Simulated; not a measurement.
# Bilayer ZnCl₂: bands and energy distribution curves

Two sheets of ZnCl₂, cut from the crystal (space group P4₂/nmc), with relaxed atoms (a = 3.535 Å and b = 3.504 Å in the plane). On the left, the states along lines of the zone; on the right, cuts at fixed wave vector, each scaled to its own maximum. Calculated with the LDA functional (a plane-wave cutoff of 420 eV and 8 × 8 × 1 k-points). Zero is the highest filled state on the path.

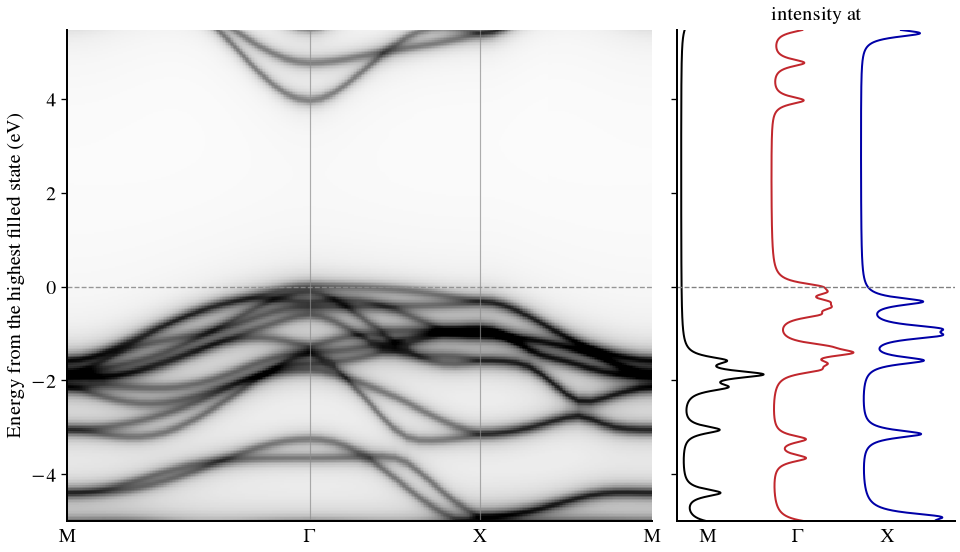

**At which energies does the curve at X peak, counting down from zero?** At −0.32, −0.92 and −1.03 eV (and deeper ones).

**Is this a metal or does it have a gap?** The gap on the path is 3.97 eV and direct, at Γ.

For this picture levels are drawn 200 meV wide (full width at half height), and joined by number between the computed points, so a crossing can look like a narrow gap; dark means much weight. No photoemission matrix elements are included. Photoemission itself sees only the part below zero. Whether ZnCl₂ takes this crystal structure at room conditions isn't tested here. Gaps from this functional are too small as a rule. Spin–orbit coupling is left out.

Cost of the run (SCF, states at listed k-points, fields at the nuclei and DOS, LDA, ZnCl2, 6 atoms, k-mesh 8×8×1, cutoff 420 eV): 5.2 s of wall time on 4 threads of Intel Xeon 6975P-C (Granite Rapids), shared host.
